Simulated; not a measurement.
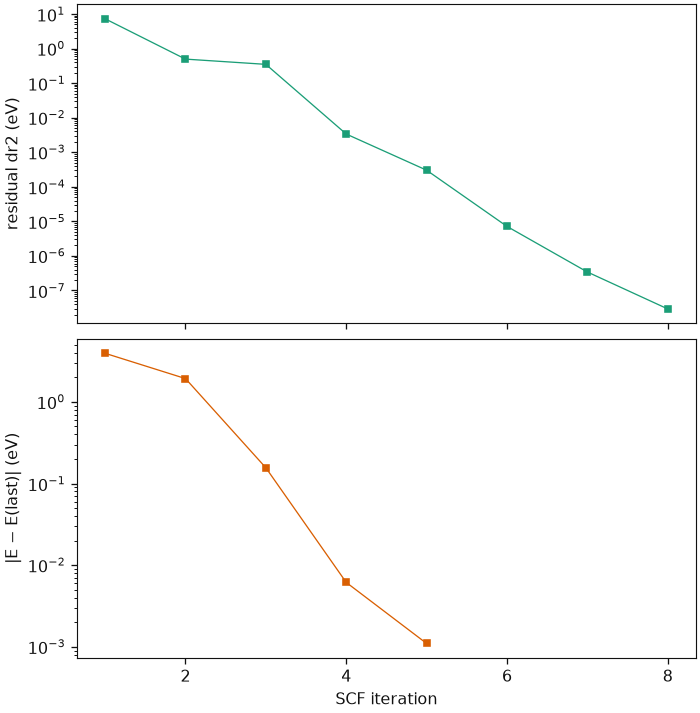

The plot shows the SCF iterations of a calculation: density residual dr2, distance of the Harris–Foulkes energy from its last value. Energy differences below 3 × 10⁻⁶ eV aren't drawn.

BN (4 atoms in the cell), run with an electronic-structure code.

```
crystal:
  lattice:
    - [2.5043488457, 0.0, 0.0]
    - [-1.2521744229, 2.1688297203, 0.0]
    - [0.0, 0.0, 7.0190956742]
  atoms:
    - { symbol: B, position: [0.3500346069, 0.6788928475, 0.25] }
    - { symbol: B, position: [0.6833679402, 0.3455595141, 0.75] }
    - { symbol: "N", position: [0.3333333333, 0.6666666667, 0.75] }
    - { symbol: "N", position: [0.6666666667, 0.3333333333, 0.25] }
basis:
  ecutwfc: 420
kpoints:
  mp_grid: { grid: [12, 12, 4] }
hamiltonian:
  xc: pbesol
  hubbard: { sites: [{ species: "N", l: p, u_eff: 20.0 }] }
scf:
  occupations: { method: gaussian, width: 0.05 }
  max_iter: 100
output:
  forces: true
  eigenvalues: true
  stress: true
```

Launched with:
```bash
dft run input.yaml --threads 1 --pin off --max-ram 2560MiB --backend cpu --events-out ev --progress --plain --runs-dir out
```

Was self-consistency reached?

It converged, after 8 iterations. The residual falls at every step.

What is the residual at the start and at the end?

It starts near 7 and ends near 3 × 10⁻⁸ eV.

Is anything amiss with this input?

The input holds a fault (an enormous or negative U). The SCF closed all the same, which doesn't make the results meaningful for the real system.

The run behind this (4 atoms in its input) took 13 s of wall time on one thread of AMD EPYC 7R43 (Zen 3), with a peak memory of 0.46 GiB. The host was shared, and the program was a development build.
